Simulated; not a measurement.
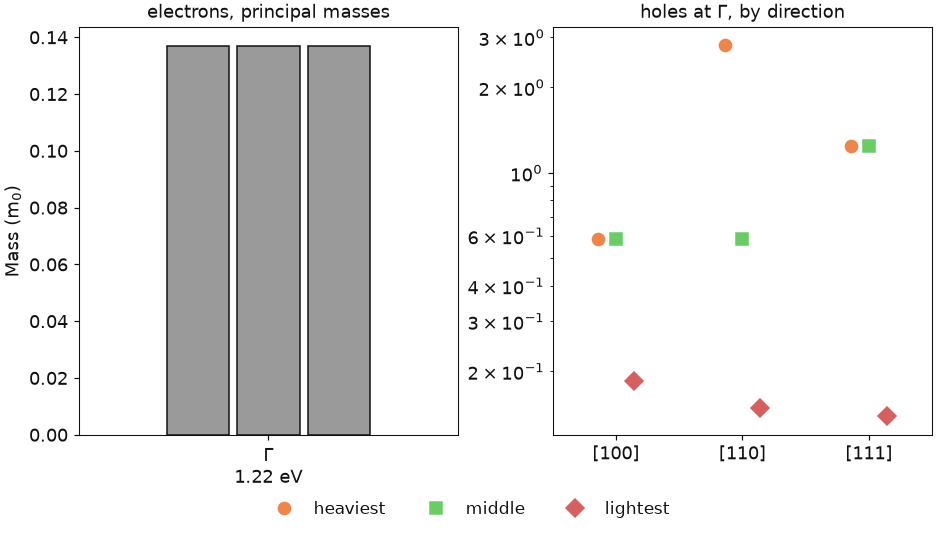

Effective masses at the band extrema of zincblende CuI, space group F-43m, 2 atoms in the primitive cell, in a cell relaxed beforehand (cubic a = 5.862 Å), in units of the free-electron mass, from finite differences of the levels. Left, the three principal masses of each conduction valley, with its energy above the valence top; right, the masses of the bands that meet at the valence top.

Computed with an electronic-structure code: LDA, all-electron LAPW, no spin polarisation, no spin-orbit coupling, 6×6×6 k mesh.

What are the masses of the lowest valley?

Answer. It lies at Γ, 1.22 eV above the valence top, and is isotropic with m* = 0.137.

How do the hole masses depend on direction?

Answer. Along [100] 0.586, 0.586 and 0.186; along [110] 2.81, 0.586 and 0.148; along [111] 1.24, 1.24 and 0.139.

Spin-orbit coupling is left out, which matters for I. LDA, GGA and most meta-GGA functionals understate gaps. Without spin-orbit coupling the bands that meet at the top aren't the heavy and light holes of experiment. An understated gap makes light masses too light.

A run of the calculation behind this (2 atoms in its input) took 5.5 s of wall time on one thread of Intel Xeon 6975P-C (Granite Rapids), with a peak memory of 0.3 GiB. The host was shared, and the program was a development build.
